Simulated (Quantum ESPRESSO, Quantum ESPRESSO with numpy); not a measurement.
# What limits the mobility in AlP, part 2 of 2

Estimate the carrier mobilities of AlP from masses, dielectric constants, phonons and deformation potentials.

Quantum ESPRESSO 7.5; DFT LDA, scalar-relativistic, plane waves, GBRV ultrasoft pseudopotentials.

So far, mean eps_0 (ions relaxed, fixed cell): step 6 (dynmat.x) 10.9.

The database entry behind the starting cell differs from later determinations by our own check (0.1 to 0.3 % short, probably kX units), so it need not match the best structure at ambient conditions.

### Step 8. Polaron and mobility models (continued)

Parabolic valleys; elastic rates added, polar scattering with in-scattering (Rode's ladder). Electrons at 300 K, model:

| n = N_ionised (cm^-3) | mobility (cm²/Vs) | \|S\| (uV/K) | conductivity (S/cm) | power factor (uW/cm K²) |
| --- | --- | --- | --- | --- |
| 1.00e15 | 978 | 999 | 0.157 | 0.156 |
| 1.00e16 | 915 | 804 | 1.47 | 0.948 |
| 1.00e17 | 696 | 618 | 11.2 | 4.26 |
| 1.00e18 | 379 | 442 | 60.7 | 11.9 |
| 1.00e19 | 221 | 261 | 353 | 24 |
| 1.00e20 | 149 | 102 | 2380 | 24.9 |

Parabolic valleys; elastic rates added, polar scattering with in-scattering (Rode's ladder). Holes at 300 K, model:

| n = N_ionised (cm^-3) | mobility (cm²/Vs) | \|S\| (uV/K) | conductivity (S/cm) | power factor (uW/cm K²) |
| --- | --- | --- | --- | --- |
| 1.00e15 | 180 | 1143 | 0.0289 | 0.0377 |
| 1.00e16 | 177 | 946 | 0.283 | 0.253 |
| 1.00e17 | 161 | 754 | 2.58 | 1.47 |
| 1.00e18 | 120 | 572 | 19.2 | 6.26 |
| 1.00e19 | 74.4 | 393 | 119 | 18.4 |
| 1.00e20 | 58.7 | 198 | 940 | 36.7 |

Isotropic Froehlich model, one effective LO mode; binding, v, w, mass and radius near 0 K, while the mobility takes v and w at 300 K. Polarons, by row:

| carrier | Froehlich alpha | alpha hw (meV) | Feynman binding energy (meV) | v | w | model mass v²/w² (band masses) | radius (Å) | Hellwarth mobility at 300 K (cm²/Vs) |
| --- | --- | --- | --- | --- | --- | --- | --- | --- |
| electron | 0.211 | 12.8 | 12.9 | 2.97 | 2.92 | 1.03 | 74 | 655 |
| hole | 0.368 | 22.3 | 22.5 | 2.99 | 2.9 | 1.06 | 32.1 | 218 |

300 K, model. Table of mobility by carriers; values in cm²/Vs:

| carriers (cm^-3) | electron, mobility | hole, mobility |
| --- | --- | --- |
| 1.0e15 | 978 | 180 |
| 1.0e16 | 915 | 177 |
| 1.0e17 | 696 | 161 |
| 1.0e18 | 379 | 120 |
| 1.0e19 | 221 | 74.4 |
| 1.0e20 | 149 | 58.7 |

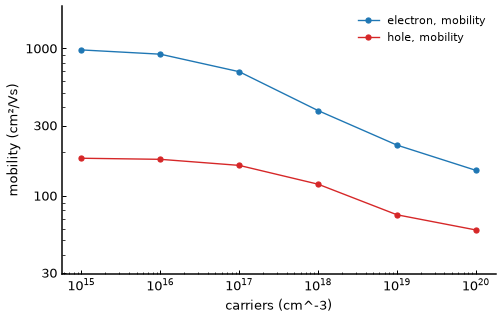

Mobility, plotted against carriers.

Models at n = N_ionised = 1e16 cm^-3; no intervalley or optical deformation scattering. Table of electron mobility by temperature; values in cm²/Vs:

| temperature (K) | Hellwarth polaron | acoustic | polar optical | impurity | total |
| --- | --- | --- | --- | --- | --- |
| 100 | 30200 | 24100 | 1.9e5 | 13800 | 6320 |
| 150 | 4140 | 13100 | 17800 | 22000 | 4240 |
| 200 | 1610 | 8510 | 5090 | 31000 | 2370 |
| 300 | 655 | 4630 | 1310 | 50800 | 915 |
| 400 | 421 | 3010 | 644 | 72600 | 503 |
| 500 | 322 | 2150 | 421 | 96100 | 342 |
| 700 | 233 | 1300 | 266 | 1.5e5 | 216 |

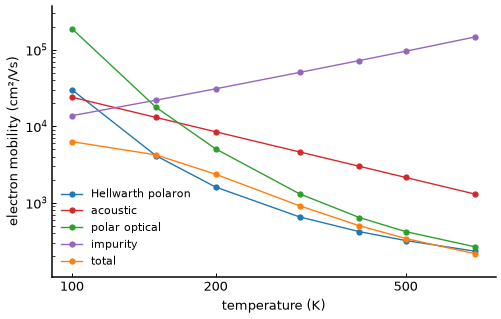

Electron mobility against temperature.

Models at n = N_ionised = 1e16 cm^-3; no intervalley or optical deformation scattering. Table of hole mobility by temperature; values in cm²/Vs:

| temperature (K) | Hellwarth polaron | acoustic | polar optical | impurity | total |
| --- | --- | --- | --- | --- | --- |
| 100 | 10100 | 1720 | 65300 | 11900 | 1180 |
| 150 | 1380 | 934 | 6120 | 19400 | 672 |
| 200 | 537 | 607 | 1750 | 27700 | 395 |
| 300 | 218 | 330 | 451 | 46100 | 177 |
| 400 | 140 | 215 | 221 | 66500 | 104 |
| 500 | 107 | 154 | 145 | 88600 | 72.5 |
| 700 | 77.8 | 92.7 | 91.2 | 1.4e5 | 44.8 |

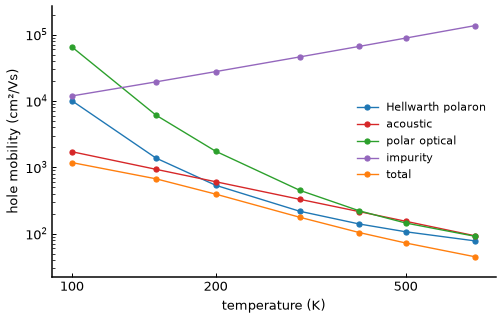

Hole mobility against temperature.

Formulas: α = (e²/4πε₀ħ)(1/ε∞ − 1/ε₀)√(m/2ħω) with the density-of-states mass of one valley; Feynman's variational v and w at temperature (Ōsaka), with Hellwarth's mobility on the conductivity mass; acoustic rate ∝ D² kT g(E)/C; Brooks–Herring impurities; elastic rates added at each energy, and the polar term solved with its in-scattering on Rode's ladder of energies E ± ħω; hydrogenic level 13.6 eV · m/ε₀² on the conductivity mass.

The models took:

| Item | Value |
| --- | --- |
| masses from | DFT LDA, scalar-relativistic, plane waves, GBRV ultrasoft pseudopotentials  |
| coupling from | DFT LDA, scalar-relativistic, plane waves, GBRV ultrasoft pseudopotentials  |
| ε∞ | 8.646  |
| ε static | 10.85  |
| LO energy | 60.58 meV, effective (Hellwarth-Biaggio B) |
| longitudinal modulus | 153.2 GPa |
| potential reference | electrostatic potential at the nuclei  |
| electron DOS mass | 0.36 m_e, one valley and band |
| electron conductivity mass | 0.315 m_e |
| electron valleys or bands | 3  |
| electron deformation potential | 5.45 eV (0.5 at least) |
| hole DOS mass | 1.09 m_e, one valley and band |
| hole conductivity mass | 0.527 m_e |
| hole valleys or bands | 3  |
| hole deformation potential | 6.87 eV (0.5 at least) |

### Step 9. Outcome

| Item | Value |
| --- | --- |
| electron polaron | α = 0.211, binding 12.9 meV, Hellwarth mobility (polar modes) 655 cm²/Vs at 300 K |
| hole polaron | α = 0.368, binding 22.5 meV, Hellwarth mobility (polar modes) 218 cm²/Vs at 300 K |
| electron mobility, model, 300 K, 1e17 cm⁻³ | 696 cm²/Vs |
| hole mobility, model, 300 K, 1e17 cm⁻³ | 161 cm²/Vs |
| electron hydrogenic level | 36.4 meV, effective-mass donor or acceptor, conductivity mass and static constant |
| electron bohr radius | 18.2 Å |
| hole hydrogenic level | 60.9 meV, effective-mass donor or acceptor, conductivity mass and static constant |
| hole bohr radius | 10.9 Å |
| Fröhlich estimate of the gap shift | -35.1 meV, zero-point, weak-coupling estimate |
| Wannier exciton binding | 35.9, 22.8 meV, with eps_inf and with eps_static |

In words: Both carriers couple weakly to the polar modes (α under 1), and a band picture holds. The continuum model cannot tell whether a carrier traps itself on a few atoms, as holes do in many halides and oxides. Two models stand side by side: the polaron model dresses the carrier and counts polar modes alone, while the relaxation-time model keeps the bare mass and adds acoustic and impurity scattering, so their mobilities need not agree. Hellwarth's formula also reads low where kT is well under the phonon energy, by about 3kT/2ħω. For electrons at 300 K and 1e16 cm⁻³ the polar optical scattering limits the model's mobility. For holes at 300 K and 1e16 cm⁻³ the acoustic scattering limits the model's mobility. These are closed-form models on parabolic, isotropic bands, good for trends. They leave out intervalley, optical deformation and piezoelectric scattering, so where polar coupling is weak the mobilities can be several times too high, for holes up to ten times. Semilocal functionals usually give gaps that are too small, and light masses that are too light along with them. Without spin–orbit coupling the valence top is threefold; the coupling would split off one band and change the heavy-hole masses.

Measured cost of this study's runs, whether or not they are used above (LDA, AlP, 2 atoms, cutoff 40 Ry), on shared hosts:

| program | run | k-mesh | hardware | runs | wall time |
| --- | --- | --- | --- | --- | --- |
| Quantum ESPRESSO's pw.x | SCF | 8×8×8 | 4 MPI ranks of Intel Xeon Platinum 8488C (Sapphire Rapids) | 1 | 2.8 s |
| Quantum ESPRESSO's pw.x | bands at fixed density | – | 4 MPI ranks of Intel Xeon Platinum 8488C (Sapphire Rapids) | 1 | 7 s |
| Quantum ESPRESSO's ph.x | phonons by linear response | 8×8×8 | 4 MPI ranks of Intel Xeon Platinum 8488C (Sapphire Rapids) | 1 | 17 s |
| Quantum ESPRESSO's dynmat.x | zone-centre modes, IR and Raman | 8×8×8 | 1 thread of Intel Xeon Platinum 8488C (Sapphire Rapids) | 2 | 0.6 s each |

Each time is that of one step. Some steps read the files of earlier runs, which need not all be listed here.

[Hosts, paths, dates, database ids (printed as entryN), source tags and the programs' standing remarks are cut or masked in the printed files.]
